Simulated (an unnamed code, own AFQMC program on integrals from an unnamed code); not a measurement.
# AlN (triplet): quantum Monte Carlo beside coupled cluster at distance Al1–N2 = 3.331 Å, 6-31G

How near does AFQMC come to the top of the ladder for AlN (triplet)?

Program: unnamed code, Gaussian basis, and an in-house AFQMC program on its integrals; all values are calculated. Level of theory: 6-31G, frozen cores. These are calculated values, not measurements.

Plan: Full CI; PBE (unrestricted); r2SCAN (unrestricted); PBE0 (unrestricted); B3LYP (unrestricted); CCSD(T) on UHF; wB97M-V (unrestricted); B2PLYP (unrestricted); Full CI; Full CI (quintet); CCSDT(Q) on UHF; CCSDTQ on UHF; Phaseless AFQMC, CISD trial on UHF; Phaseless AFQMC, single-determinant trial on UHF; Free-projection AFQMC, CISD trial on UHF; Phaseless AFQMC, CISD trial on UHF; CCSD(T) on ROHF; Full CI; CCSDT(Q) on ROHF; CCSDTQ on ROHF; Phaseless AFQMC, CISD trial on ROHF; Phaseless AFQMC, single-determinant trial on ROHF; Free-projection AFQMC, CISD trial on ROHF; Phaseless AFQMC, CISD trial on ROHF.

2 further runs of the same task are left out: 2 that didn't finish.

### 1 What is computed

The geometry derives from a PBE0/def2-TZVP stationary point (not a proven minimum). One bond is set to the value named and the two fragments are kept rigid.

2 atoms, charge 0, spin multiplicity 3.

Atoms are counted from 1 here; the program's logs count them from 0.

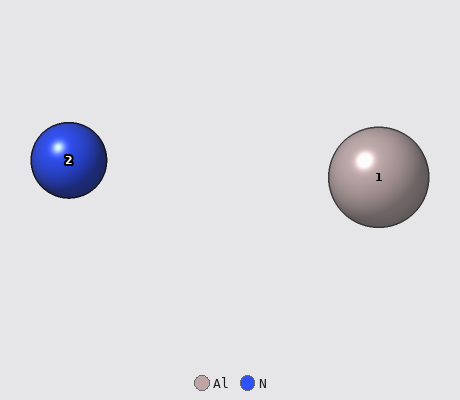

The structure; aluminium light grey, nitrogen blue; atoms are numbered from 1 in the order of the file.

### 2 Full CI

Input file in.yaml:

```yaml
crystal:
  periodic: [false, false, false]
  atoms:
    - {symbol: Al, position_ang: [0.000000, 0.000000, 0.000000]}
    - {symbol: N, position_ang: [0.000000, 0.000000, 3.331000]}
basis:
  gaussian: {orbitals: 6-31G}
magnetization: {spin_polarized: false, initial_magnetization: 2}
correlation: {method: fci, electrons: outside_noble_gas}
```

The run is started by

```console
dft run in.yaml --threads 1 --pin off --events-out ev --progress --plain --max-ram 24576MiB --backend cuda --devices 0, --max-vram 18GiB
```

The log of the run, shortened:

```text
Functional definition: HF
  name "HF"
  cite "Fock, Z. Phys. 61, 126 (1930) doi:10.1007/BF01340294"
  parent pbe
[...]
446 factors; integrals over basis functions are off by at most 3.3e-8 eV
[...]
mean field -8058.68138839 eV, -296.1510786529 hartree, gradient 1.7e-6 eV, S^2 2.000000; 15 other end points of the search recorded, 0 dependent functions left out
[...]
determinant -8058.68138839 eV, -296.1510786529 hartree, with singles and doubles -8062.88409837 eV, -296.3055253960 hartree
determinant -8057.59691018 eV, -296.1112248137 hartree, with singles and doubles -8060.49165521 eV, -296.2176047314 hartree
determinant -8057.23559352 eV, -296.0979466713 hartree, with singles and doubles -8059.69756994 eV, -296.1884226362 hartree
determinant -8056.81739700 eV, -296.0825782329 hartree, with singles and doubles -8059.28496620 eV, -296.1732597283 hartree
determinant -8058.68138839 eV, -296.1510786529 hartree, with singles and doubles -8062.86345352 eV, -296.3047667116 hartree
unrestricted determinant -8061.05874608 eV, -296.2384449365 hartree, S^2 3.0006
6 core orbitals not correlated: weight in the atoms' cores, before any rotation towards them, 1.000 or more for the frozen orbitals, at most 0.000 for the correlated occupied ones
reference -8058.68138839 eV, -296.1510786529 hartree; 5, 3 occupied and 11, 13 virtual orbitals, 446 factors
state -8062.99853990 eV, -296.3097310445 hartree
Total energy: -8062.99853990 eV, -296.3097310445 hartree
```

It took 6.5 s on 1 × NVIDIA H100 80GB HBM3 with 1 thread of AMD EPYC 7R13 (Zen 3), shared host; peak host memory 1.5 GiB.

From the report: 827,648 determinants, symmetry A2.

### 3 PBE (unrestricted)

Input file in.yaml:

```yaml
crystal:
  periodic: [false, false, false]
  atoms:
    - {symbol: Al, position_ang: [0.000000, 0.000000, 0.000000]}
    - {symbol: N, position_ang: [0.000000, 0.000000, 3.331000]}
basis:
  gaussian: {orbitals: 6-31G}
magnetization: {spin_polarized: true, initial_magnetization: 2}
hamiltonian: {xc: {name: PBE}}
output: {orbitals: {seedname: orbitals}}
```

The run is started by

```console
dft run in.yaml --threads 1 --pin off --events-out ev --progress --plain --max-ram 8192MiB --backend cpu
```

The log of the run, shortened:

```text
Functional definition: PBE
  name "PBE"
  cite "Perdew, Burke & Ernzerhof, Phys. Rev. Lett. 77, 3865 (1996) doi:10.1103/PhysRevLett.77.3865"
  parent pbe
[...]
270 factors; integrals over basis functions are off by at most 2.7e-4 eV
[...]
mean field -8074.72815973 eV, -296.7407866227 hartree, gradient 1.2e-6 eV, S^2 2.451424; 6 other end points of the search recorded, 0 dependent functions left out
reference -8074.72818985 eV, -296.7407877298 hartree; 11, 9 occupied and 11, 13 virtual orbitals, 270 factors
Total energy: -8074.72818985 eV, -296.7407877298 hartree
```

It took 1.2 s on 1 thread of AMD EPYC 7R13 (Zen 3), shared host; peak memory 1.5 GiB.

From the report: ⟨S²⟩ of the determinant 2.451 (pure triplet: 2.00).

### 4 r2SCAN (unrestricted)

in.yaml: that of step 3 with these lines changed.

```diff
@@ -8,3 +8,2 @@
 magnetization: {spin_polarized: true, initial_magnetization: 2}
-hamiltonian: {xc: {name: PBE}}
-output: {orbitals: {seedname: orbitals}}
+hamiltonian: {xc: {name: r2SCAN}}
```

Launched as before.

The log of the run, shortened:

```text
Functional definition: r2SCAN
  name "r2SCAN"
  cite "Furness, Kaplan, Ning, Perdew & Sun, J. Phys. Chem. Lett. 11, 8208 (2020) doi:10.1021/acs.jpclett.0c02405"
  cite "Furness, Kaplan, Ning, Perdew & Sun, J. Phys. Chem. Lett. 11, 9248 (2020) doi:10.1021/acs.jpclett.0c03077"
  parent r2scan
[...]
270 factors; integrals over basis functions are off by at most 2.7e-4 eV
[...]
mean field -8078.69257545 eV, -296.8864762132 hartree, gradient 6.9e-6 eV, S^2 2.621674; 5 other end points of the search recorded, 0 dependent functions left out
reference -8078.69258871 eV, -296.8864767005 hartree; 11, 9 occupied and 11, 13 virtual orbitals, 270 factors
Total energy: -8078.69258871 eV, -296.8864767005 hartree
```

Wall time 2.6 s (1 thread of AMD EPYC 7R13 (Zen 3), shared host); peak memory 1.5 GiB.

From the report: ⟨S²⟩ of the determinant 2.622 (pure triplet: 2.00). The determinant is far from a pure spin state, so its energy mixes those of several spin states (harmless only where they are near-degenerate, as at dissociation).

### 5 PBE0 (unrestricted)

in.yaml: that of step 4 with these lines changed.

```diff
@@ -8,2 +8,3 @@
 magnetization: {spin_polarized: true, initial_magnetization: 2}
-hamiltonian: {xc: {name: r2SCAN}}
+hamiltonian: {xc: {name: PBE0}}
+output: {orbitals: {seedname: orbitals}}
```

Launched as before.

The log of the run, shortened:

```text
Functional definition: PBE0
  name "PBE0"
  cite "Adamo & Barone, J. Chem. Phys. 110, 6158 (1999) doi:10.1063/1.478522"
  cite "Perdew, Burke & Ernzerhof, Phys. Rev. Lett. 77, 3865 (1996) doi:10.1103/PhysRevLett.77.3865"
  parent pbe
[...]
270 factors; integrals over basis functions are off by at most 2.7e-4 eV
[...]
mean field -8075.45855600 eV, -296.7676281907 hartree, gradient 9.5e-6 eV, S^2 2.664787; 5 other end points of the search recorded, 0 dependent functions left out
reference -8075.45857962 eV, -296.7676290587 hartree; 11, 9 occupied and 11, 13 virtual orbitals, 270 factors
Total energy: -8075.45857962 eV, -296.7676290587 hartree
```

It took 1.1 s on 1 thread of AMD EPYC 7R13 (Zen 3), shared host; peak memory 1.5 GiB.

From the report: ⟨S²⟩ of the determinant 2.665 (pure triplet: 2.00). The determinant is far from a pure spin state, so its energy mixes those of several spin states (harmless only where they are near-degenerate, as at dissociation).

### 6 B3LYP (unrestricted)

in.yaml: that of step 5 with these lines changed.

```diff
@@ -8,3 +8,2 @@
 magnetization: {spin_polarized: true, initial_magnetization: 2}
-hamiltonian: {xc: {name: PBE0}}
-output: {orbitals: {seedname: orbitals}}
+hamiltonian: {xc: {name: B3LYP}}
```

The command is unchanged.

The log of the run, shortened:

```text
Functional definition: B3LYP
  name "B3LYP"
  cite "Stephens, Devlin, Chabalowski & Frisch, J. Phys. Chem. 98, 11623 (1994) doi:10.1021/j100096a001"
  cite "Becke, Phys. Rev. A 38, 3098 (1988) doi:10.1103/PhysRevA.38.3098"
  cite "Lee, Yang & Parr, Phys. Rev. B 37, 785 (1988) doi:10.1103/PhysRevB.37.785"
  cite "Vosko, Wilk & Nusair, Can. J. Phys. 58, 1200 (1980) doi:10.1139/p80-159"
[...]
270 factors; integrals over basis functions are off by at most 2.7e-4 eV
[...]
mean field -8080.88447105 eV, -296.9670268909 hartree, gradient 4.5e-6 eV, S^2 2.586504; 5 other end points of the search recorded, 0 dependent functions left out
reference -8080.88465515 eV, -296.9670336563 hartree; 11, 9 occupied and 11, 13 virtual orbitals, 270 factors
Total energy: -8080.88465515 eV, -296.9670336563 hartree
```

It took 1.1 s on 1 thread of AMD EPYC 7R13 (Zen 3), shared host; peak memory 1.5 GiB.

From the report: ⟨S²⟩ of the determinant 2.587 (pure triplet: 2.00). The determinant is far from a pure spin state, so its energy mixes those of several spin states (harmless only where they are near-degenerate, as at dissociation).

### 7 CCSD(T) on UHF

in.yaml: that of step 6 with these lines changed.

```diff
@@ -8,2 +8,2 @@
 magnetization: {spin_polarized: true, initial_magnetization: 2}
-hamiltonian: {xc: {name: B3LYP}}
+correlation: {method: ccsd_t, electrons: outside_noble_gas, hamiltonian_folder: ham}
```

The run is started by

```console
dft run in.yaml --threads 1 --pin off --events-out ev --progress --plain --max-ram 24576MiB --backend cuda --devices 0, --max-vram 18GiB
```

The log of the run, shortened:

```text
Functional definition: HF
  name "HF"
  cite "Fock, Z. Phys. 61, 126 (1930) doi:10.1007/BF01340294"
  parent pbe
[...]
270 factors; integrals over basis functions are off by at most 2.7e-4 eV
[...]
mean field -8061.05871082 eV, -296.2384436410 hartree, gradient 1.5e-6 eV, S^2 3.000587; 21 other end points of the search recorded, 0 dependent functions left out
[...]
6 core orbitals not correlated: weight in the atoms' cores, before any rotation towards them, 1.000 or more for the frozen orbitals, at most 0.000 for the correlated occupied ones
reference -8061.01605615 eV, -296.2368761107 hartree; 5, 3 occupied and 11, 13 virtual orbitals, 270 factors
second order -1.26397189 eV of doubles, -0.00000000 eV of singles
cycle   1  -1.90792692 eV  change    3.8e-7 eV  update   2.6e-6
perturbative correction -0.03404405 eV, -0.0012510956 hartree
Total energy: -8062.95802712 eV, -296.3082422274 hartree
```

It took 8 s on 1 × NVIDIA H100 80GB HBM3 with 1 thread of AMD EPYC 7R13 (Zen 3), shared host; peak host memory 1.5 GiB.

From the report: ⟨S²⟩ of the determinant 2.926 (pure triplet: 2.00); correlation -1.9420 eV; T1 0.044; largest double amplitude 0.16. The determinant is far from a pure spin state, so its energy mixes those of several spin states (harmless only where they are near-degenerate, as at dissociation).

This run also writes the integrals to the folder ham.

### 8 wB97M-V (unrestricted)

in.yaml: that of step 7 with these lines changed.

```diff
@@ -8,2 +8,3 @@
 magnetization: {spin_polarized: true, initial_magnetization: 2}
-correlation: {method: ccsd_t, electrons: outside_noble_gas, hamiltonian_folder: ham}
+hamiltonian: {xc: {name: wB97M-V}}
+output: {orbitals: {seedname: orbitals}}
```

The run is started by

```console
dft run in.yaml --threads 1 --pin off --events-out ev --progress --plain --max-ram 8192MiB --backend cpu
```

The log of the run, shortened:

```text
Functional definition: wB97M-V
  name "wB97M-V"
  cite "Mardirossian & Head-Gordon, J. Chem. Phys. 144, 214110 (2016) doi:10.1063/1.4952647"
  cite "Becke, J. Chem. Phys. 107, 8554 (1997) doi:10.1063/1.475007"
  cite "Vydrov & Van Voorhis, J. Chem. Phys. 133, 244103 (2010) doi:10.1063/1.3521275"
  # Of w^i u^j: cxij and so on, Table III.
[...]
  gx(w, u) = 1 - cx + cx01*u + cx10*w
[...]
270 factors; integrals over basis functions are off by at most 2.7e-4 eV
108 factors; integrals over basis functions are off by at most 2.6e-6 eV
[...]
mean field -8079.45207908 eV, -296.9143874570 hartree, gradient 3.1e-6 eV, S^2 2.697006; 2 other end points of the search recorded, 0 dependent functions left out
reference -8079.45211243 eV, -296.9143886825 hartree; 11, 9 occupied and 11, 13 virtual orbitals, 270 factors
Total energy: -8079.45211243 eV, -296.9143886825 hartree
```

Run time: 3.5 s. Hardware: 1 thread of AMD EPYC 7R13 (Zen 3), shared host; peak memory 1.5 GiB.

From the report: ⟨S²⟩ of the determinant 2.697 (pure triplet: 2.00). The determinant is far from a pure spin state, so its energy mixes those of several spin states (harmless only where they are near-degenerate, as at dissociation).

### 9 B2PLYP (unrestricted)

in.yaml: that of step 8 with these lines changed.

```diff
@@ -8,3 +8,3 @@
 magnetization: {spin_polarized: true, initial_magnetization: 2}
-hamiltonian: {xc: {name: wB97M-V}}
-output: {orbitals: {seedname: orbitals}}
+hamiltonian: {xc: {name: B2PLYP}}
+correlation: {electrons: outside_noble_gas}
```

Same command.

The log of the run, shortened:

```text
Functional definition: B2PLYP
  name "B2PLYP"
  cite "Grimme, J. Chem. Phys. 124, 034108 (2006) doi:10.1063/1.2148954"
  cite "Becke, Phys. Rev. A 38, 3098 (1988) doi:10.1103/PhysRevA.38.3098"
  cite "Lee, Yang & Parr, Phys. Rev. B 37, 785 (1988) doi:10.1103/PhysRevB.37.785"
[...]
270 factors; integrals over basis functions are off by at most 2.7e-4 eV
[...]
mean field -8074.77075976 eV, -296.7423521450 hartree, gradient 2.4e-6 eV, S^2 2.800675; 5 other end points of the search recorded, 0 dependent functions left out
6 core orbitals not correlated: weight in the atoms' cores, before any rotation towards them, 1.000 or more for the frozen orbitals, at most 0.000 for the correlated occupied ones
reference -8074.77087782 eV, -296.7423564837 hartree; 5, 3 occupied and 11, 13 virtual orbitals, 270 factors
second order -1.79968072 eV of doubles, -0.00000000 eV of singles
Total energy: -8075.25679162 eV, -296.7602134863 hartree
```

It took 1.1 s on 1 thread of AMD EPYC 7R13 (Zen 3), shared host; peak memory 1.5 GiB.

From the report: ⟨S²⟩ of the determinant 2.801 (pure triplet: 2.00). The determinant is far from a pure spin state, so its energy mixes those of several spin states (harmless only where they are near-degenerate, as at dissociation).

### 10 Full CI

Input file in.yaml:

```yaml
hamiltonian:
  integrals:
    folder: ../ham
correlation: {method: fci}
```

The run is started by

```console
dft run in.yaml --threads 1 --pin off --events-out ev --progress --plain --max-ram 24576MiB --backend cuda --devices 0, --max-vram 18GiB
```

The log of the run:

```text
Functional definition: HF
  name "HF"
  cite "Fock, Z. Phys. 61, 126 (1930) doi:10.1007/BF01340294"
  parent pbe
  exchange = exact_x
  correlation = 0
reference -8061.01605615 eV, -296.2368761107 hartree; 5, 3 occupied and 11, 13 virtual orbitals, 270 factors
state -8062.99977054 eV, -296.3097762699 hartree
Total energy: -8062.99977054 eV, -296.3097762699 hartree
```

Wall time 7.5 s (1 × NVIDIA H100 80GB HBM3 with 1 thread of AMD EPYC 7R13 (Zen 3), shared host); peak host memory 1.5 GiB.

From the report: 612,960 determinants.

### 11 Full CI (quintet)

Input file in.yaml:

```yaml
crystal:
  periodic: [false, false, false]
  atoms:
    - {symbol: Al, position_ang: [0.000000, 0.000000, 0.000000]}
    - {symbol: N, position_ang: [0.000000, 0.000000, 3.331000]}
basis:
  gaussian: {orbitals: 6-31G}
magnetization: {spin_polarized: false, initial_magnetization: 4}
correlation: {method: fci, electrons: outside_noble_gas}
```

The command is unchanged.

The log of the run, shortened:

```text
Functional definition: HF
  name "HF"
  cite "Fock, Z. Phys. 61, 126 (1930) doi:10.1007/BF01340294"
  parent pbe
[...]
446 factors; integrals over basis functions are off by at most 3.3e-8 eV
[...]
mean field -8060.95609582 eV, -296.2346726091 hartree, gradient 1.7e-6 eV, S^2 6.000000; 8 other end points of the search recorded, 0 dependent functions left out
[...]
determinant -8060.68650571 eV, -296.2247653555 hartree, with singles and doubles -8062.51153770 eV, -296.2918340439 hartree
6 core orbitals not correlated: weight in the atoms' cores, before any rotation towards them, 1.000 or more for the frozen orbitals, at most 0.000 for the correlated occupied ones
reference -8060.95609582 eV, -296.2346726091 hartree; 6, 2 occupied and 10, 14 virtual orbitals, 446 factors
state -8062.80010852 eV, -296.3024388260 hartree
Total energy: -8062.80010852 eV, -296.3024388260 hartree
```

It took 7 s on 1 × NVIDIA H100 80GB HBM3 with 1 thread of AMD EPYC 7R13 (Zen 3), shared host; peak host memory 1.5 GiB.

From the report: 240,128 determinants, symmetry B2.

### 12 CCSDT(Q) on UHF

Input file in.yaml:

```yaml
crystal:
  periodic: [false, false, false]
  atoms:
    - {symbol: Al, position_ang: [0.000000, 0.000000, 0.000000]}
    - {symbol: N, position_ang: [0.000000, 0.000000, 3.331000]}
basis:
  gaussian: {orbitals: 6-31G}
magnetization: {spin_polarized: true, initial_magnetization: 2}
correlation: {method: ccsdt_q, electrons: outside_noble_gas}
```

Launched as before.

The log of the run, shortened:

```text
Functional definition: HF
  name "HF"
  cite "Fock, Z. Phys. 61, 126 (1930) doi:10.1007/BF01340294"
  parent pbe
[...]
446 factors; integrals over basis functions are off by at most 3.3e-8 eV
[...]
mean field -8061.05874608 eV, -296.2384449365 hartree, gradient 3.9e-8 eV, S^2 3.000585; 24 other end points of the search recorded, 0 dependent functions left out
[...]
reference -8061.01609211 eV, -296.2368774320 hartree; 5, 3 occupied and 11, 13 virtual orbitals, 446 factors
second order -1.26397954 eV of doubles, -0.00000000 eV of singles
cycle   1  -1.60657201 eV  change   -3.4e-1 eV  update   6.8e-2
[...]
cycle   4  -1.97962212 eV  change   -6.8e-9 eV  update   6.8e-7
perturbative correction -0.00365546 eV, -0.0001343357 hartree
Total energy: -8062.99936969 eV, -296.3097615389 hartree
```

Wall time 21 s (1 × NVIDIA H100 80GB HBM3 with 1 thread of AMD EPYC 7R13 (Zen 3), shared host); peak host memory 1.5 GiB.

From the report: ⟨S²⟩ of the determinant 2.926 (pure triplet: 2.00); correlation -1.9833 eV; T1 0.061; largest double amplitude 0.28. The determinant is far from a pure spin state, so its energy mixes those of several spin states (harmless only where they are near-degenerate, as at dissociation).

### 13 CCSDTQ on UHF

in.yaml: that of step 12 with these lines changed.

```diff
@@ -8,2 +8,2 @@
 magnetization: {spin_polarized: true, initial_magnetization: 2}
-correlation: {method: ccsdt_q, electrons: outside_noble_gas}
+correlation: {method: ccsdtq, electrons: outside_noble_gas}
```

Launched as before.

The log of the run, shortened:

```text
Functional definition: HF
  name "HF"
  cite "Fock, Z. Phys. 61, 126 (1930) doi:10.1007/BF01340294"
  parent pbe
[...]
446 factors; integrals over basis functions are off by at most 3.3e-8 eV
[...]
mean field -8061.05874608 eV, -296.2384449365 hartree, gradient 3.9e-8 eV, S^2 3.000585; 24 other end points of the search recorded, 0 dependent functions left out
[...]
6 core orbitals not correlated: weight in the atoms' cores, before any rotation towards them, 1.000 or more for the frozen orbitals, at most 0.000 for the correlated occupied ones
reference -8061.01609211 eV, -296.2368774320 hartree; 5, 3 occupied and 11, 13 virtual orbitals, 446 factors
second order -1.26397954 eV of doubles, -0.00000000 eV of singles
cycle   1  -1.60657256 eV  change   -3.4e-1 eV  update   6.8e-2
[...]
cycle  10  -1.98357096 eV  change    2.3e-7 eV  update   6.4e-7
Total energy: -8062.99966307 eV, -296.3097723203 hartree
```

It took 34 s on 1 × NVIDIA H100 80GB HBM3 with 1 thread of AMD EPYC 7R13 (Zen 3), shared host; peak host memory 1.5 GiB.

From the report: ⟨S²⟩ of the determinant 2.926 (pure triplet: 2.00); correlation -1.9836 eV; T1 0.062; largest double amplitude 0.29. The determinant is far from a pure spin state, so its energy mixes those of several spin states (harmless only where they are near-degenerate, as at dissociation).

(Continued in part 2 of 3.)
